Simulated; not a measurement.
# Formation energy of K_Ba in BaLiF₃

K on a Ba site (K_Ba) in BaLiF₃ (Pm3̄m), in a supercell of 80 atoms, by PBEsol. Formation energies are given with chemical potentials of the pure elements. For Ba that is the Ba-rich limit. Other conditions shift all charge states alike, by an amount that depends on the compounds of K too. The solid line is the lowest formation energy, dotted lines continue each charge state, and the slope is the charge.

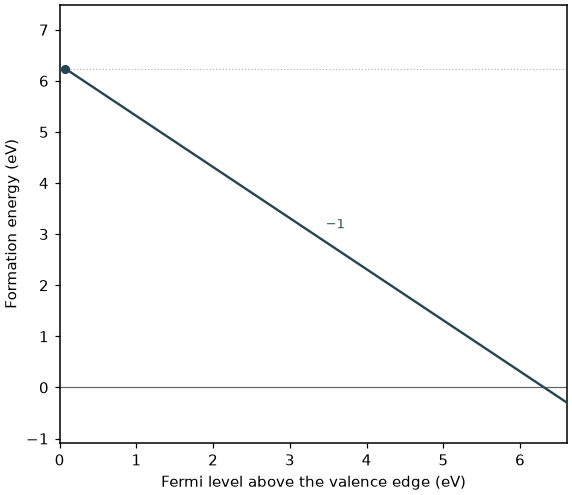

From the valence edge to the conduction edge the lowest charge state goes 0 → −1. The transition level is ε(0/−1) = 0.08 eV above the valence edge. ε(0/−1) lies so close to a band edge that a cell of 80 atoms can't tell it from a shallow level. The formation energy is negative above about 6.3 eV; the crystal would take up the defect until the Fermi level leaves that range.

| charge state | formation energy at the valence edge (eV) | at the conduction edge (eV) |
| --- | --- | --- |
| 0 | 6.24 | 6.24 |
| −1 | 6.31 | −0.30 |

Charge states from 0 to −1 were run. The corrections for finite cell size reach 0.33 eV. The gap of 6.62 eV is that of PBEsol, which is as a rule too small; with a hybrid functional levels can move by an eV or more too. The chemical potential of K is that of the pure element; where a compound with the host's elements holds it more firmly, the true limit is lower, which raises all these energies alike and leaves the levels alone. Whether BaLiF₃ takes this structure at room conditions isn't tested here.

Unless a measurement is named, the values are calculated.

Measured cost of this study's runs, whether or not they are used above, all on 4 threads of Arm Neoverse V2, shared host:

| run | level | formula | atoms | charge | k-mesh | cutoff | runs | wall time |
| --- | --- | --- | --- | --- | --- | --- | --- | --- |
| relaxation of atoms | PBEsol | KBa15Li16F48 | 80 | -1 | 1×1×1 | 420 eV | 1 | 77 s |
| relaxation of atoms | PBEsol, spin-polarised | KBa15Li16F48 | 80 | 0 | 1×1×1 | 420 eV | 1 | 6.1 min |
| SCF | PBEsol | BaLiF3 | 80 | 0 | 1×1×1 | 420 eV | 1 | 15 s |
| SCF and bands | PBEsol | BaLiF3 | 5 | 0 | 7×7×7 | 420 eV | 2 | 1.5 s each |
| SCF, from a saved state | PBEsol | KBa15Li16F48 | 80 | -1 | 2×2×2 | 420 eV | 1 | 2.1 min |
| SCF, from a saved state | PBEsol, spin-polarised | KBa15Li16F48 | 80 | 0 | 2×2×2 | 420 eV | 1 | 5 min |
| SCF and fields at the nuclei, from a saved state | PBEsol, spin-polarised | KBa15Li16F48 | 80 | 0 | 2×2×2 | 420 eV | 1 | 5.4 min |
| SCF | PBEsol | BaLiF3 | 80 | 0 | 2×2×2 | 420 eV | 1 | 26 s |
| place-levels (post-processing) | PBEsol | KBa15Li16F48 | 80 | 0 | – | – | 1 | 0.24 s |

Each time is that of one step. Some steps read the files of earlier runs, which need not all be listed here.
